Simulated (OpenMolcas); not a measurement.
## Ti³⁺: multiconfigurational calculation

Ti³⁺, among 8 point charges of −1.6 e at 2.04 Å, cube (Oh), whose field is part of the energies. Computed at this level: state-averaged SS-CASPT2, IPEA shift 0.25, imaginary shift 0.1 hartree, closed shells 3s 3p correlated, active space 1 electron in the shell 3d, basis ANO-RCC-VDZP, DKH2 scalar Hamiltonian, spin-orbit coupling by RASSI with atomic mean-field integrals (OpenMolcas).

Key numbers:

- outcome: converged
- energy of the lowest spin-free term: −861.26764 hartree
- energy of the lowest spin-orbit level: −861.26767 hartree
- CASPT2 correlation energy: −0.2100 hartree
- largest spread among components of a term: 14.9 cm⁻¹
- lowest reference weight: 0.960
- hardware: 1 thread of Intel Xeon @ 2.50GHz (Skylake/Cascade Lake), 12 GiB of memory available, shared host
- wall time: 0.67 s

Notes:

To bear in mind: orbital doublet at a regular site, Jahn-Teller distortion not allowed for; point charges lack covalency, field too small at true ligand charges.

The input:
```
&GATEWAY
Coord
1

Ti 0.0 0.0 0.0
Basis=ANO-RCC-VDZP
Group=XYZ
NoMove
AngMom=0.0 0.0 0.0
AMFI
XField
4 Angstrom 0
1.177795 1.177795 1.177795 -1.600000
1.177795 1.177795 -1.177795 -1.600000
1.177795 -1.177795 1.177795 -1.600000
1.177795 -1.177795 -1.177795 -1.600000
&SEWARD
&RASSCF
FileOrb=start.orb
Symmetry=1
Spin=2
nActEl=1 0 0
Inactive=3 6
Ras2=5 0
CIRoot=5 5 1
SDav=5
CIMx=300
Iter=120 100
PrWF=0.3
OrbListing=Nothing
MaxOrb=0
>>> COPY $Project.JobIph JOB001
&RASSI
NrOfJobIphs=1 5
1 2 3 4 5
IphNames
JOB001
EJob
SpinOrbit
DIPRint=1.0
SOCoupling=1000.0
Subsets=2
Property=9
'ANGMOM' 1 'ANGMOM' 2 'ANGMOM' 3 'MLTPL  1' 1 'MLTPL  1' 2 'MLTPL  1' 3
'AMFI' 1 'AMFI' 2 'AMFI' 3
SOProperty=3
'ANGMOM' 1 'ANGMOM' 2 'ANGMOM' 3
>>> COPY JOB001 $Project.JobIph
&CASPT2
Multistate=5 1 2 3 4 5
NoMult
Frozen=2 3
IPEA=0.25
Imaginary=0.1
MaxIter=60
WThr=0.0 0.3 0.05
PrWF=0.5
NoMix
```

The file start.orb holds starting orbitals from an earlier step. A driver script formed the levels outside the program, from RASSI's spin-orbit matrix and the CASPT2 energies (for multi-state variants, the effective Hamiltonian), averaged over the components of each term or state. The log and the time are those of the CASPT2 step.

Command:
```bash
OMP_NUM_THREADS=1 MOLCAS_MEM=1689 MOLCAS_PROJECT=a pymolcas a.inp > a.log  # once for each step of the input, in one work folder
```

Output (extracts):
```
--- CASPT2 ---
Orbital specifications:
      -----------------------

      Symmetry species                           1   2
                                                ag  au
      Frozen orbitals                            2   3
      Inactive orbitals                          1   3
      Active orbitals                            5   0
      Secondary orbitals                         7  13
      Deleted orbitals                           0   0
      Number of basis functions                 15  19
Type of calculation                        SS-CASPT2
      Fock operator                              state-specific
      IPEA shift                                 0.25
      Real shift                                 0.00
      Imaginary shift                            0.10
      The input orbitals will be transformed to quasi-canonical
Reference energy:        -861.0576693936
      E2 (Non-variational):      -0.2099164201
      Shift correction:          -0.0000873270
      E2 (Variational):          -0.2100037471
      Total energy:            -861.2676731407
      Residual norm:              0.0000008857
      Reference weight:           0.96039
      Contributions to the CASPT2 correlation energy
      Active & Virtual Only:          0.0000000000
      One Inactive Excited:          -0.0402924138
      Two Inactive Excited:          -0.1696240063
Reference energy:        -861.0576693936
      E2 (Non-variational):      -0.2098485317
      Shift correction:          -0.0000871601
      E2 (Variational):          -0.2099356918
      Total energy:            -861.2676050854
      Residual norm:              0.0000008392
      Reference weight:           0.96042
      Contributions to the CASPT2 correlation energy
      Active & Virtual Only:          0.0000000000
      One Inactive Excited:          -0.0402221336
      Two Inactive Excited:          -0.1696263981
::    CASPT2 Root  1     Total energy:   -861.26767314
::    CASPT2 Root  2     Total energy:   -861.26760509
::    CASPT2 Root  3     Total energy:   -861.24252635
::    CASPT2 Root  4     Total energy:   -861.24252635
::    CASPT2 Root  5     Total energy:   -861.24252683
```

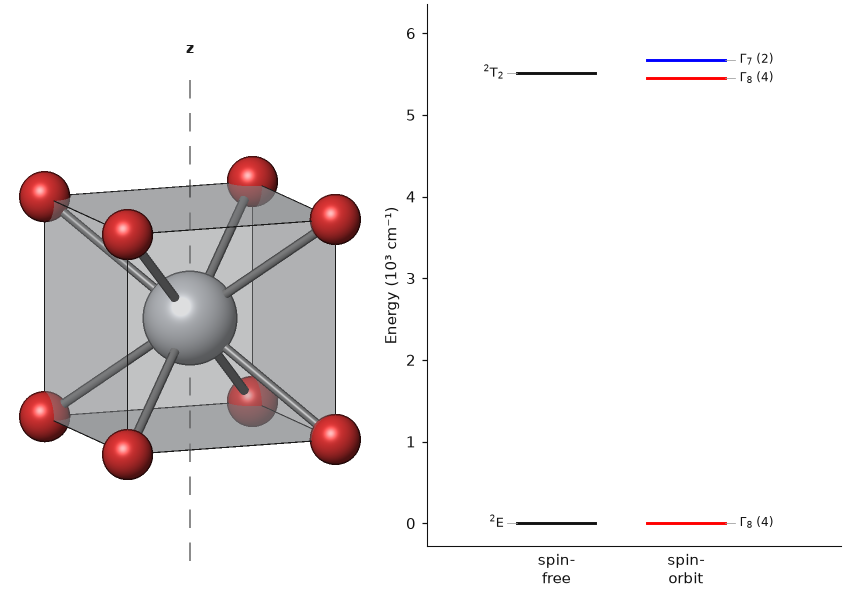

Ti³⁺ (3d) among 8 point charges of −1.6 e at 2.04 Å, arranged as: cube (Oh), with its levels. Labels give the representation in O, Td, D4 or D3 as the site allows (double group for half-integer spin) where it could be assigned and, in brackets, the degeneracy; spin-free states, where drawn, share the zero of the spin-orbit levels. The ground level is Γ₈, 4-fold degenerate, 100 % from states of spin multiplicity 2. The next level lies at 5,450 cm⁻¹ (Γ₈). The lowest spin-free state is ²E, from the free-ion D term; of the same spin there follows at 5,510 cm⁻¹ (²T₂) above it. A ligand-field fit to the spin-free states gives |10Dq| = 5,510 cm⁻¹.
